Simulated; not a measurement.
# The substitutional impurity Y_Sc in MgSc2S4 (Fd-3m) at charge +1

Aim: the structure, spin and electronic states of Y_Sc in MgSc2S4 (Fd-3m) with charge +1. The model is a cell of 56 host atoms with 1 Sc taken out and 1 Y put in.

Calculated with an electronic-structure code; plane-wave PAW DFT, PBEsol and LDA; relaxation and single points of a defect supercell at fixed charge in a uniform background.

**1. The structure**

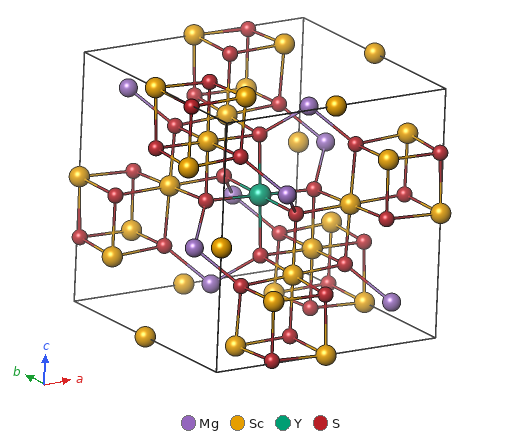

Start, viewed slightly off an axis; magnesium purple, scandium orange, yttrium teal, sulfur red. Bonds to atoms that aren't drawn are left out. Some periodic images of atoms are drawn too.

The cell holds 56 atoms: 8 Mg, 15 Sc, 1 Y and 32 S. Cell: a = 10.581 Å, b = 10.581 Å, c = 10.581 Å, α = 90.0°, β = 90.0°, γ = 90.0°. It derives from MgSc2S4 (space group Fd-3m). Nearest the centre at fractional (0.625, 0.375, 0.375): Y23 at 0.00 Å, S31 at 2.56 Å, S51 at 2.56 Å, S41 at 2.56 Å, S40 at 2.56 Å, S47 at 2.56 Å, S55 at 2.56 Å, Sc13 at 3.74 Å. The cell carries charge +1.

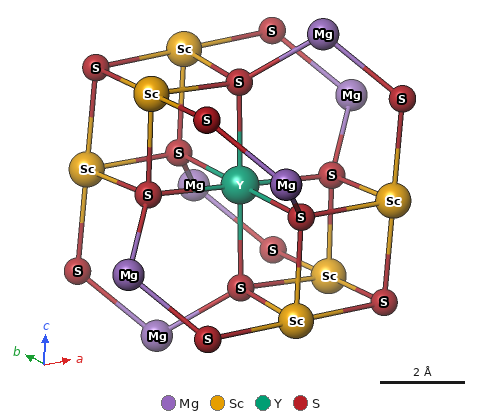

The atoms within 5 Å of the centre.

The host's dielectric constants go in as inputs: 6.61 for the electrons alone, 15.67 with the ions, from a response run on this crystal (DFPT, PBEsol) at that run's own cell.

The cell's shortest repeat is 10.6 Å.

The total moment is held at 1 μB.

**2. Relaxation, PBEsol**

Each atom starts 0.05 Å or so off its site in a random direction: a symmetric start keeps its symmetry, and would miss off-centre moves and Jahn–Teller distortions. Forces are taken at one point at (¼, ¼, ¼). The cell holds 1 electron fewer than the neutral one, with a uniform background that keeps it neutral on the whole. The electron count is odd, so at least one spin is unpaired; this run locks the moment at 1 μB.

qp1_M1.relax/input.yaml

```yaml
crystal:
  lattice:
    - [10.58071308, 0.0, 0.0]
    - [0.0, 10.58071308, 0.0]
    - [0.0, 0.0, 10.58071308]
  atoms:
    - { symbol: Mg, position: [0.0, 0.0, 0.0] }
    - { symbol: Mg, position: [0.0, 0.5, 0.5] }
    - { symbol: Mg, position: [0.5, 0.0, 0.5] }
    - { symbol: Mg, position: [0.5, 0.5, 0.0] }
    - { symbol: Mg, position: [0.25, 0.25, 0.25] }
    - { symbol: Mg, position: [0.25, 0.75, 0.75] }
    - { symbol: Mg, position: [0.75, 0.25, 0.75] }
    - { symbol: Mg, position: [0.75, 0.75, 0.25] }
    - { symbol: Sc, position: [0.125, 0.125, 0.625] }
    - { symbol: Sc, position: [0.125, 0.625, 0.125] }
    - { symbol: Sc, position: [0.625, 0.125, 0.125] }
    - { symbol: Sc, position: [0.625, 0.625, 0.625] }
    - { symbol: Sc, position: [0.375, 0.375, 0.625] }
    - { symbol: Sc, position: [0.375, 0.875, 0.125] }
    - { symbol: Sc, position: [0.875, 0.375, 0.125] }
    - { symbol: Sc, position: [0.875, 0.875, 0.625] }
    - { symbol: Sc, position: [0.375, 0.125, 0.875] }
    - { symbol: Sc, position: [0.375, 0.625, 0.375] }
    - { symbol: Sc, position: [0.875, 0.125, 0.375] }
    - { symbol: Sc, position: [0.875, 0.625, 0.875] }
    - { symbol: Sc, position: [0.125, 0.375, 0.875] }
    - { symbol: Sc, position: [0.125, 0.875, 0.375] }
    - { symbol: Sc, position: [0.625, 0.375, 0.375] }
    - { symbol: Sc, position: [0.625, 0.875, 0.875] }
    - { symbol: S, position: [0.38308278, 0.11691722, 0.11691722] }
    - { symbol: S, position: [0.38308278, 0.61691722, 0.61691722] }
    - { symbol: S, position: [0.88308278, 0.11691722, 0.61691722] }
    - { symbol: S, position: [0.88308278, 0.61691722, 0.11691722] }
    - { symbol: S, position: [0.36691722, 0.36691722, 0.86691722] }
    - { symbol: S, position: [0.36691722, 0.86691722, 0.36691722] }
    - { symbol: S, position: [0.86691722, 0.36691722, 0.36691722] }
    - { symbol: S, position: [0.86691722, 0.86691722, 0.86691722] }
    - { symbol: S, position: [0.36691722, 0.13308278, 0.63308278] }
    - { symbol: S, position: [0.36691722, 0.63308278, 0.13308278] }
    - { symbol: S, position: [0.86691722, 0.13308278, 0.13308278] }
    - { symbol: S, position: [0.86691722, 0.63308278, 0.63308278] }
    - { symbol: S, position: [0.11691722, 0.11691722, 0.38308278] }
    - { symbol: S, position: [0.11691722, 0.61691722, 0.88308278] }
    - { symbol: S, position: [0.61691722, 0.11691722, 0.88308278] }
    - { symbol: S, position: [0.61691722, 0.61691722, 0.38308278] }
    - { symbol: S, position: [0.38308278, 0.38308278, 0.38308278] }
    - { symbol: S, position: [0.38308278, 0.88308278, 0.88308278] }
    - { symbol: S, position: [0.88308278, 0.38308278, 0.88308278] }
    - { symbol: S, position: [0.88308278, 0.88308278, 0.38308278] }
    - { symbol: S, position: [0.13308278, 0.36691722, 0.63308278] }
    - { symbol: S, position: [0.13308278, 0.86691722, 0.13308278] }
    - { symbol: S, position: [0.63308278, 0.36691722, 0.13308278] }
    - { symbol: S, position: [0.63308278, 0.86691722, 0.63308278] }
    - { symbol: S, position: [0.13308278, 0.13308278, 0.86691722] }
    - { symbol: S, position: [0.13308278, 0.63308278, 0.36691722] }
    - { symbol: S, position: [0.63308278, 0.13308278, 0.36691722] }
    - { symbol: S, position: [0.63308278, 0.63308278, 0.86691722] }
    - { symbol: S, position: [0.11691722, 0.38308278, 0.11691722] }
    - { symbol: S, position: [0.11691722, 0.88308278, 0.61691722] }
    - { symbol: S, position: [0.61691722, 0.38308278, 0.61691722] }
    - { symbol: S, position: [0.61691722, 0.88308278, 0.11691722] }
  supercell: [1, 1, 1]
  defects: [{ substitution: { at: 22, symbol: "Y" } }]
total_charge: 1
basis:
  ecutwfc: 420
  xc_grid: 2
hamiltonian:
  xc: pbesol
kpoints:
  mp_grid: { grid: [1, 1, 1], shift: [0.25, 0.25, 0.25] }
magnetization:
  spin_polarized: true
  initial_magnetization: 1
  spin_locking: { lock_magnetization: hard }
scf:
  occupations: { method: fixed }
  max_iter: 80
output:
  forces: true
  charged_corrections: { epsilon: 6.61, static_epsilon: 15.67 }
relax:
  f_tol: 0.02
  max_steps: 80
  random_displacement: { amplitude: 0.05, seed: 4173 }
checkpoint:
  write: "../qp1_M1.relax.run"
  compress: false
  write_wavefunctions: true
  write_every: 100000
```

Command:

```sh
dft run input.yaml --threads 4 --pin off --max-ram 7536MiB --backend cpu --events-out ev --progress --plain --runs-dir out
```

Numbers of over 12 decimals in the logs are rounded to 6 here.

Output:

```text
[... repeated set-up lines and file paths are left out, and long positions are rounded to six places ...]
Engine: dft, aarch64-unknown-linux-gnu
Pseudopotentials: kind: paw
Pseudopotential: Mg, paw, valence charge 10, recommended cutoff 420 eV (normal), Mg.paw
Pseudopotential: Sc, paw, valence charge 11, recommended cutoff 420 eV (normal), Sc.paw
Pseudopotential: Y, paw, valence charge 11, recommended cutoff 420 eV (normal), Y.paw
Pseudopotential: S, paw, valence charge 6, recommended cutoff 420 eV (normal), S.paw
Functional definition: PBEsol
  exchange = pbesol_x
  correlation = pbesol_c
Crystal: 56 atoms, lattice volume = 1184.527 Å³
Basis set: ecut = 420 eV, 23031 PW (Γ), exchange–correlation on 144×144×144 points (8 copies of the dense FFT grid, shifted against one another)
Bands: 280, of which v1, the nominal top of the filled ones, is band 224 counted from 1 (223 counted from 0)
Symmetry: 1 space group operations
k-points: 1
Non-local potential: Mg, projectors of the file, l = 0: 3, l = 1: 2, l = 2: 1
Non-local potential: Sc, projectors of the file, l = 0: 3, l = 1: 2, l = 2: 3, l = 3: 1
Non-local potential: Y, projectors of the file, l = 0: 3, l = 1: 2, l = 2: 2, l = 3: 1
Non-local potential: S, projectors of the file, l = 0: 2, l = 1: 2, l = 2: 2
PAW form: soft (Blöchl's): semilocal exchange-correlation on the pseudo side does not see the compensation charge
PAW frozen core: Mg, regenerated for the run's functional, and the local potential with it (the file was generated under x = pbe(κ = 0.804, μ = 0.219515), c = pbe(β = 0.066725))
PAW frozen core: Sc, regenerated for the run's functional, and the local potential with it (the file was generated under x = pbe(κ = 0.804, μ = 0.219515), c = pbe(β = 0.066725))
PAW frozen core: Y, regenerated for the run's functional, and the local potential with it (the file was generated under x = pbe(κ = 0.804, μ = 0.219515), c = pbe(β = 0.066725))
PAW frozen core: S, regenerated for the run's functional, and the local potential with it (the file was generated under x = pbe(κ = 0.804, μ = 0.219515), c = pbe(β = 0.066725))
PAW one-centre angular grid: Mg, 110 points (default); XC on 64 Gauss nodes
PAW one-centre angular grid: Sc, 590 points (default); XC on 64 Gauss nodes
PAW one-centre angular grid: Y, 590 points (default); XC on 64 Gauss nodes
PAW one-centre angular grid: S, 110 points (default); XC on 64 Gauss nodes
Initial density: superposition of atomic densities (chi_scale 0.1, normalization cell, long waves kept (reshape's long-wave potential 0.04 eV rms))
Starting moments: Σ|m| = 1 μB on 56 of 56 sites
Initial wavefunctions: pseudopotential atomic-orbital guess
Functional: x = pbesol(κ = 0.804, μ = 0.123457), c = pbesol(β = 0.046)
SCF iter   1: F=—  HF=-79195.442621 eV  |F-HF|=—  |Δ(HF+E_count)|=         —  Δρ=2.08e-2 (↑1.99e-2 ↓2.08e-2)  dr2=4.49e1  dr2_m=1.55e-2  M=1.000 μB ∫|m|=1.010 μB  β_m=0.30  ethr=3.10e-3  ⟨swp⟩=3.0  Hψ=1700  notcnv=0  defer=100
preconditioner: auto → Resta (q_TF=auto, 2.319 Å⁻¹)  ε∞=7.0  [insulator: Δε(μ)=0.020 eV  Ē_g=7.038 eV  n_scr=250 (ndim 8)  ℏωp=17.2 eV  f_vac=0.000  ε∞_Penn≈7.0]
spin=Collinear: Resta preconditioning applied to the charge; magnetization (m = ρ↑ − ρ↓) channel mixes plain (no charge-response kernel on spin).
SCF iter   2: F=—  HF=-79189.689310 eV  |F-HF|=—  |Δ(HF+E_count)|=    5.75e0  Δρ=1.33e-2 (↑1.29e-2 ↓1.33e-2)  dr2=1.72e1  dr2_m=7.85e-3  M=1.000 μB ∫|m|=1.022 μB  β_m=0.52  ethr=3.10e-3  ⟨swp⟩=3.0  Hψ=796  notcnv=0  defer=100
SCF iter   3: F=—  HF=-79186.346032 eV  |F-HF|=—  |Δ(HF+E_count)|=    3.34e0  Δρ=4.33e-3 (↑4.26e-3 ↓4.33e-3)  dr2=1.62e0  dr2_m=1.23e-3  M=1.000 μB ∫|m|=1.072 μB  β_m=0.60  ethr=3.10e-3  ⟨swp⟩=3.0  Hψ=666  notcnv=0  defer=100
SCF iter   4: F=—  HF=-79186.180829 eV  |F-HF|=—  |Δ(HF+E_count)|=   1.65e-1  Δρ=1.46e-3 (↑1.46e-3 ↓1.46e-3)  dr2=1.45e-1  dr2_m=9.57e-5  M=1.000 μB ∫|m|=1.103 μB  β_m=0.80  ethr=3.63e-4  ⟨swp⟩=3.0  Hψ=656  notcnv=0  defer=108
SCF iter   5: F=—  HF=-79186.222944 eV  |F-HF|=—  |Δ(HF+E_count)|=   4.21e-2  Δρ=3.84e-4 (↑3.74e-4 ↓3.84e-4)  dr2=9.99e-3  dr2_m=1.40e-5  M=1.000 μB ∫|m|=1.111 μB  β_m=0.90  ethr=3.24e-5  ⟨swp⟩=2.0  Hψ=655  notcnv=0  defer=109
SCF iter   6: F=—  HF=-79186.234142 eV  |F-HF|=—  |Δ(HF+E_count)|=   1.12e-2  Δρ=1.90e-4 (↑1.76e-4 ↓1.90e-4)  dr2=2.54e-3  dr2_m=1.10e-5  M=1.000 μB ∫|m|=1.110 μB  β_m=0.86  ethr=2.23e-6  ⟨swp⟩=2.0  Hψ=819  notcnv=0  defer=109
SCF iter   7: F=—  HF=-79186.235204 eV  |F-HF|=—  |Δ(HF+E_count)|=   1.06e-3  Δρ=5.11e-5 (↑5.07e-5 ↓5.11e-5)  dr2=1.74e-4  dr2_m=2.02e-7  M=1.000 μB ∫|m|=1.110 μB  β_m=0.93  ethr=5.68e-7  ⟨swp⟩=2.0  Hψ=893  notcnv=0  defer=109
SCF iter   8: F=—  HF=-79186.235369 eV  |F-HF|=—  |Δ(HF+E_count)|=   1.66e-4  Δρ=1.67e-5 (↑1.60e-5 ↓1.67e-5)  dr2=1.58e-5  dr2_m=2.41e-8  M=1.000 μB ∫|m|=1.109 μB  β_m=0.94  ethr=3.90e-8  ⟨swp⟩=2.0  Hψ=889  notcnv=0  defer=109
SCF iter   9: F=-79186.235382 eV  HF=-79186.235383 eV  |F-HF|=1.81e-7  |Δ(HF+E_count)|=   1.33e-5  Δρ=4.95e-6 (↑4.74e-6 ↓4.95e-6)  dr2=1.46e-6  dr2_m=5.23e-9  M=1.000 μB ∫|m|=1.109 μB  ethr=2.24e-9  ⟨swp⟩=3.5  Hψ=1367  notcnv=0
SCF 1 converged in 9 iterations: F = -79186.235382 eV  dr2 = 1.46e-6
  greatest PAW one-centre occupation: 1.000 electrons in one spin orbital (limit 2), on the Mg atom at site 7 (counted from 0), in its partial waves of l = 0
relax step   1: F+E_penalty+E_count = -79186.23538247 eV  Δ(F+E_penalty+E_count) = +0.000e0 eV  max|allowed force component| = 1.525e0 eV/Å  Δτ_max = 0.0000 Å  (9 SCF iters, dr2 threshold 1.00e-5 eV, accepted)
[... the SCF cycles and remarks between the steps are left out from here to the last step ...]
relax step   2: F+E_penalty+E_count = -79186.80279378 eV  Δ(F+E_penalty+E_count) = -5.674e-1 eV  max|allowed force component| = 4.800e-1 eV/Å  Δτ_max = 0.1966 Å  (5 SCF iters, dr2 threshold 1.00e-4 eV, accepted)
relax step   3: F+E_penalty+E_count = -79186.97561970 eV  Δ(F+E_penalty+E_count) = -1.728e-1 eV  max|allowed force component| = 2.836e-2 eV/Å  Δτ_max = 0.0730 Å  (6 SCF iters, dr2 threshold 1.44e-5 eV, accepted)
SCF iter   1: F=—  HF=-79186.975731 eV  |F-HF|=—  |Δ(HF+E_count)|=         —  Δρ=1.90e-4 (↑1.71e-4 ↓1.90e-4)  dr2=1.29e-3  dr2_m=1.05e-5  M=1.000 μB ∫|m|=1.114 μB  β_m=0.30  ethr=3.78e-6  ⟨swp⟩=5.0  Hψ=1027  notcnv=0  defer=109
SCF iter   2: F=—  HF=-79186.975621 eV  |F-HF|=—  |Δ(HF+E_count)|=   1.10e-4  Δρ=1.34e-4 (↑1.21e-4 ↓1.34e-4)  dr2=5.48e-4  dr2_m=5.02e-6  M=1.000 μB ∫|m|=1.114 μB  β_m=0.60  ethr=2.89e-7  ⟨swp⟩=1.0  Hψ=598  notcnv=0  defer=108
SCF iter   3: F=—  HF=-79186.975555 eV  |F-HF|=—  |Δ(HF+E_count)|=   6.55e-5  Δρ=2.31e-5 (↑2.14e-5 ↓2.31e-5)  dr2=1.73e-5  dr2_m=2.78e-7  M=1.000 μB ∫|m|=1.114 μB  β_m=0.69  ethr=1.23e-7  ⟨swp⟩=2.0  Hψ=859  notcnv=0  defer=100
SCF iter   4: F=—  HF=-79186.976485 eV  |F-HF|=—  |Δ(HF+E_count)|=   9.29e-4  Δρ=5.78e-6 (↑5.73e-6 ↓5.78e-6)  dr2=2.41e-6  dr2_m=1.45e-8  M=1.000 μB ∫|m|=1.114 μB  β_m=0.82  ethr=3.87e-9  ⟨swp⟩=2.5  Hψ=994  notcnv=0  defer=100
SCF iter   5: F=—  HF=-79186.976486 eV  |F-HF|=—  |Δ(HF+E_count)|=   1.01e-6  Δρ=2.19e-6 (↑1.73e-6 ↓2.19e-6)  dr2=3.71e-7  dr2_m=4.78e-9  M=1.000 μB ∫|m|=1.114 μB  β_m=0.91  ethr=5.39e-10  ⟨swp⟩=2.0  Hψ=651  notcnv=0  defer=100
iter 6 did not close the SCF: its close was put off for a magnetic moment that had not settled (scf_convergence_deferred on its scf_iter line)
SCF iter   6: F=-79186.976486 eV  HF=-79186.976486 eV  |F-HF|=2.73e-8  |Δ(HF+E_count)|=   1.37e-7  Δρ=1.20e-6 (↑7.65e-7 ↓1.20e-6)  dr2=8.08e-8  dr2_m=1.72e-9  M=1.000 μB ∫|m|=1.114 μB  β_m=0.88  ethr=2.24e-11  ⟨swp⟩=3.5  Hψ=1463  notcnv=0
SCF iter   7: F=-79186.976486 eV  HF=-79186.976486 eV  |F-HF|=6.26e-10  |Δ(HF+E_count)|=   9.40e-9  Δρ=3.28e-7 (↑2.95e-7 ↓3.28e-7)  dr2=9.59e-9  dr2_m=3.58e-11  M=1.000 μB ∫|m|=1.114 μB  ethr=1.81e-11  ⟨swp⟩=2.0  Hψ=1282  notcnv=0
SCF 4 converged in 7 iterations: F = -79186.976486 eV  dr2 = 9.59e-9
relax step   4: F+E_penalty+E_count = -79186.97648580 eV  Δ(F+E_penalty+E_count) = -8.661e-4 eV  max|allowed force component| = 9.418e-3 eV/Å  Δτ_max = 0.0073 Å  (7 SCF iters, accepted)
NSCF: frozen V_eff on 1 k-points
the band table was solved once a step of the walk had ended and its energy, with any forces and stress, was formed, with the checks that follow a solve (2409 applications of the Hamiltonian). They found nothing against the state; [...]
SCF converged after 7 iterations
Stability checked in part: among states of this total moment the steps that led to this state did not find it unstable. No probe was made; neither looks for a lower state of another moment (fixed_total_moment; see scf.lower_state_search)
Magnetization: 1.0000 μB (224.0000 up, 223.0000 down)
Absolute magnetization: 1.1150 μB (∫|ρ↑−ρ↓|, with the PAW one-centre terms)
Spin contamination: 0.0004 ħ² per cell (⟨S²⟩ above its minimum at these occupations)
Per-site moments (μB) at R_I (Å): [(0.000537711, 1.002292), (0.000480441, 1.002759), (0.000542103, 1.002235), [... 53 left out ...]
Free energy (F): -79186.976486 eV
Harris-Foulkes:  -79186.976486 eV  (|F-HF|=6.26e-10)
Internal energy: -79186.976486 eV  (E = F + TS)
E sigma→0 (E₀):  -79186.976486 eV
Fermi energy:    5.859510 (↑ 5.844267, ↓ 5.859510) eV
--- Per-component energies (eV) ---
  E_band       = -5740.175873
  E_kinetic    = 8278.099071
  E_local      = -33092.773386  (includes V_loc(G=0)·N_el)
  E_nonlocal   = 2942.888195
  E_hartree    = 11767.351933
  E_xc         = -5058.411009
  E_vxc        = -5260.922688  (∫ρ·V_xc dr)
  E_paw        = -37682.501059  (= ΣΔE_a)
  E_vpaw       = -2142.170879  (= ΣTr[D̂ρ^β])
  E_aug_tail   = 0.000183  (compensation charges beyond the density's cutoff)
  E_ewald      = -26346.167839
  E_core_change = 4.537424  (= ΣΔE_core)
  E_smearing   = -0.000000  (= −TS)
  E_closure    = -0.000000  (closes the sum)
  E_deformation_potential = 13.598939  (in the stress; not in F)
  Σ components = -79186.976486   (vs F -79186.976486, Δ=0.00e0)
--- Forces (eV/Å), atoms counted from 1 ---
  atom   1  Mg    -0.00238981    -0.00135381    -0.00080715
  atom   2  Mg    -0.00384728    -0.00147859     0.00071866
  [... 8 atoms left out ...]
  atom  11  Sc     0.00188585    -0.00299572    -0.00344238
  [... 1 atom left out ...]
  atom  13  Sc    -0.00352965     0.00044538     0.00213231
  [... 4 atoms left out ...]
  atom  18  Sc    -0.00583574     0.00394218     0.00105008
  [... 4 atoms left out ...]
  atom  23  Y      0.00050324     0.00112412     0.00125176
  [... 7 atoms left out ...]
  atom  31  S     -0.00375027     0.00150855     0.00242902
  [... 8 atoms left out ...]
  atom  40  S      0.00252622    -0.00027127     0.00196039
  atom  41  S      0.00402555    -0.00257308    -0.00349255
  [... 5 atoms left out ...]
  atom  47  S     -0.00466108     0.00115862    -0.00149404
  [... 3 atoms left out ...]
  atom  51  S     -0.00224418     0.00073331    -0.00254592
  [... 3 atoms left out ...]
  atom  55  S      0.00352338     0.00135620     0.00005015
  [... 1 atom left out ...]
  max |Σ_I F_I| component: 1.71e-5 eV/Å
--- Charged-cell corrections in eV (Makov–Payne, q = +1.000 e, ε = 15.670) ---
  F (periodic)     = -79186.976486  (uncorrected; the corrections below are reported, never added to it)
  E_corr1          = +0.123209  (monopole, q²α_M/2εL)
  F Makov-Payne    = -79186.853277  (F + E_corr1; no measured alignment; for a localised charge, not one spread in a band: unchecked)
  no potential alignment in this run, which stands beside a crystal: run the host's input off dft write-host-input, and read the two finished runs by dft place-levels (neither reads a slab, a wire or a sheet, whose cell leaves a vacuum)
--- Band table (eV) ---
  k-point 0 ↑: bands = ["-68.3439", "-68.3433", "-68.3417", "-68.3412", [... 272 left out ...] "10.2087", "10.2403", "10.2445", "10.3216"]
  k-point 0 ↓: bands = ["-68.3439", "-68.3432", "-68.3416", "-68.3411", [... 272 left out ...] "10.2135", "10.2453", "10.2479", "10.3270"]
--- Relaxed structure (4 steps of the walk, 4 accepted, 0 SCFs on fresh bases) ---
  F+E_penalty+E_count = -79186.97648580 eV   max|allowed force component| = 9.418e-3 eV/Å
  atoms:
    - { symbol: Mg, position: [0.001255, -0.001433, -0.000722] }
    - { symbol: Mg, position: [0.000235, 0.501255, 0.501933] }
    [... 8 atoms left out ...]
    - { symbol: Sc, position: [0.626787, 0.121712, 0.122320] }
    [... 1 atom left out ...]
    - { symbol: Sc, position: [0.371616, 0.377083, 0.628827] }
    [... 4 atoms left out ...]
    - { symbol: Sc, position: [0.371692, 0.628104, 0.377699] }
    [... 4 atoms left out ...]
    - { symbol: Y, position: [0.624577, 0.374824, 0.375614] }
    [... 7 atoms left out ...]
    - { symbol: S, position: [0.878009, 0.363325, 0.364001] }
    [... 8 atoms left out ...]
    - { symbol: S, position: [0.613196, 0.628017, 0.386955] }
    - { symbol: S, position: [0.371138, 0.386442, 0.387142] }
    [... 5 atoms left out ...]
    - { symbol: S, position: [0.635981, 0.363465, 0.122433] }
    [... 3 atoms left out ...]
    - { symbol: S, position: [0.636011, 0.121657, 0.364144] }
    [... 3 atoms left out ...]
    - { symbol: S, position: [0.613161, 0.386297, 0.628784] }
    [... 1 atom left out ...]
```

Elapsed: 2 min, on 4 threads of Arm Neoverse V1, shared host; peak memory 3.5 GiB; 7.8 min of CPU time.

Step by step:

```tsv
step	energy less that of the first step (eV)	largest force component (eV/Å)
1	0.0000	1.5250
2	-0.5674	0.4800
3	-0.7402	0.0284
4	-0.7411	0.0094
```

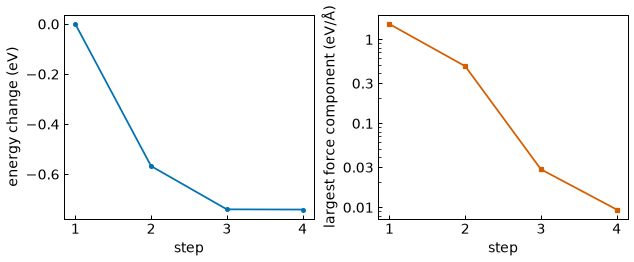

Energy and largest force along the relaxation.

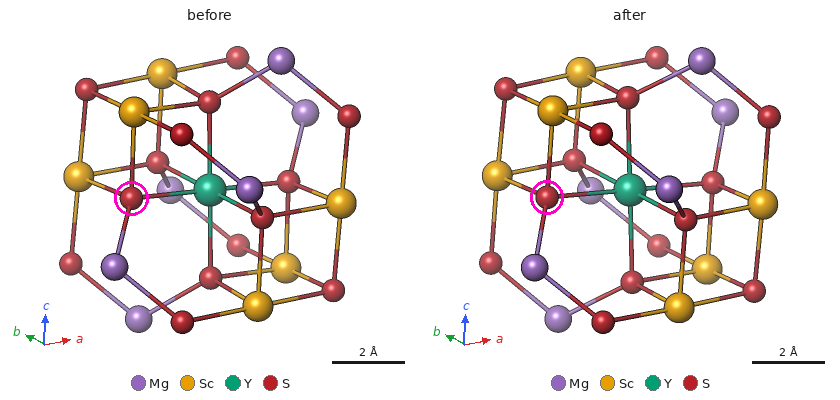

Before and after: the atoms that start within 5 Å of the centre. S41, which moves most, is ringed if it is among them.

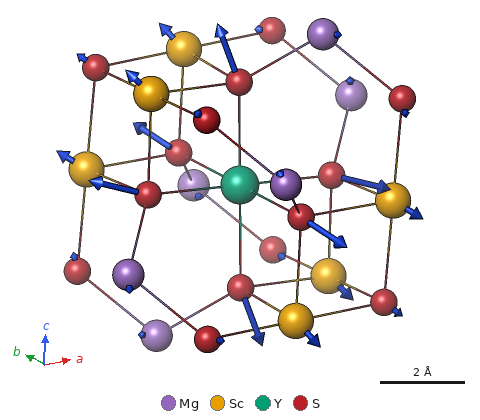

Displacements in the relaxation from the typed sites near the centre, exaggerated, the mean shift taken out; the longest in the cell stands for 0.13 Å.

The atoms that moved most (Å, from the sites as typed, ahead of the random displacement, the mean shift of all atoms taken out):

```tsv
atom	dx	dy	dz	length
S41	-0.122	0.037	0.037	0.133
S31	0.122	-0.037	-0.037	0.132
S51	0.035	-0.120	-0.035	0.130
S55	-0.035	0.035	0.119	0.129
S47	0.035	-0.035	-0.119	0.129
S40	-0.035	0.119	0.035	0.128
Sc11	0.023	-0.034	-0.034	0.053
Sc12	-0.023	0.034	0.034	0.053
```

The largest force component ends at 0.0094 eV/Å, within the tolerance of 0.02 eV/Å. The energy fell by 0.74 eV, counted from the randomly displaced start.

Neighbours of Y23 at the end:

```tsv
atom	distance (Å)
S51	2.684
S55	2.684
S47	2.684
S40	2.684
S31	2.687
S41	2.687
Sc19	3.787
Sc18	3.787
Sc13	3.787
Sc15	3.787
Sc11	3.789
Sc12	3.789
```

[end of part 1 of 2]

[Logs are printed without paths, hosts, clocks, repeated set-up lines and the standing remarks that a program may print on its own settings, such as how far it seeks lower states.]

[Hosts, paths, dates, database ids (printed as entryN), source tags and the programs' standing remarks are cut or masked in the printed files.]

[A defect's name tells the site on which it was built; relaxed atoms can leave that site.]

[For some hosts the program warned that the k-mesh of the response run may be too coarse for force constants and the static dielectric constant; such warnings are not shown here.]
